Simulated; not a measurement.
# Run report: AlH3O2, single-point calculation

The run: single-point calculation of AlH3O2. Method and program: RKS r2SCAN0-D4/def2-TZVPP.

The geometry comes from this level: PBE0-D4/def2-TZVP.

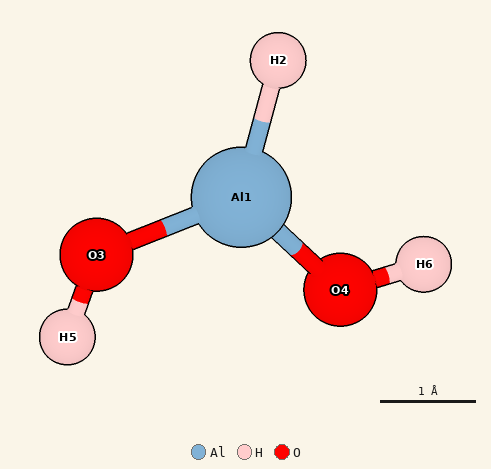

Fig. 1: The structure as given in the input (ball-and-stick view, seen at a tilt; atoms are numbered from 1 in the order of the input). Sticks mark near contacts. Bond lengths as drawn: Al–H 1.57 Å, Al–O 1.69 Å and H–O 0.96 Å.

### Results in brief

```csv
quantity,value
outcome,converged
total energy,−10741.5055 eV
mean-field energy,−10741.4863 eV
dispersion energy,−0.0192 eV
SCF solution under orbital rotations,stable
hardware,"4 threads of Arm Neoverse V2, 23 GiB of memory available, shared host"
wall time,1.2 s (CPU time 4 s)
peak memory,0.46 GiB
```

### Input file
```yaml
crystal:
  periodic: [false, false, false]
  atoms:
    - {symbol: Al, position_ang: [-0.563281, -0.290958, -0.786924]}
    - {symbol: H, position_ang: [0.247344, -1.628780, -0.933990]}
    - {symbol: O, position_ang: [0.001514, 1.084522, -1.586727]}
    - {symbol: O, position_ang: [-1.977921, -0.165723, 0.137232]}
    - {symbol: H, position_ang: [-0.435353, 1.933570, -1.544926]}
    - {symbol: H, position_ang: [-2.363525, -0.895030, 0.618572]}
basis:
  gaussian: {orbitals: def2-TZVPP}
hamiltonian: {xc: {name: r2SCAN0}, dispersion: d4}
```

Command:
```bash
dft run in.yaml --threads 4 --pin off --events-out ev --progress --plain --max-ram 9574MiB
```

### The program's output
```
Functional definition: r2SCAN0
  name "r2SCAN0"
  cite "Bursch, Neugebauer, Ehlert & Grimme, J. Chem. Phys. 156, 134105 (2022) doi:10.1063/5.0086040"
  cite "Furness, Kaplan, Ning, Perdew & Sun, J. Phys. Chem. Lett. 11, 8208 (2020) doi:10.1021/acs.jpclett.0c02405"
  cite "Furness, Kaplan, Ning, Perdew & Sun, J. Phys. Chem. Lett. 11, 9248 (2020) doi:10.1021/acs.jpclett.0c03077"
  parent r2scan
  parameter a = 0.25
  parameter k0 = 0.174
  parameter k1 = 0.065
  parameter a1 = 4.9479
  exchange = (1 - a)*r2scan_x(k0 = k0, k1 = k1, a1 = a1) + a*exact_x
  correlation = r2scan_c
779 factors; their error is unknown
mean field evaluation 1: about -10732.4455 eV, gradient 7.6e1 eV
mean field evaluation 2: about -10717.2059 eV, gradient 1.2e2 eV
mean field evaluation 4: about -10741.4648 eV, gradient 1.4e0 eV
mean field evaluation 8: about -10741.4660 eV, gradient 2.1e-2 eV
mean field -10741.48627589 eV, -394.7423397982 hartree, gradient 6.6e-5 eV, S^2 0.000000; 0 other end points of the search recorded, 0 dependent functions left out
reference -10741.48628530 eV, -394.7423401438 hartree; 16, 16 occupied and 130, 130 virtual orbitals, 779 factors
Total energy: -10741.50552963 eV, -394.7430473599 hartree
```
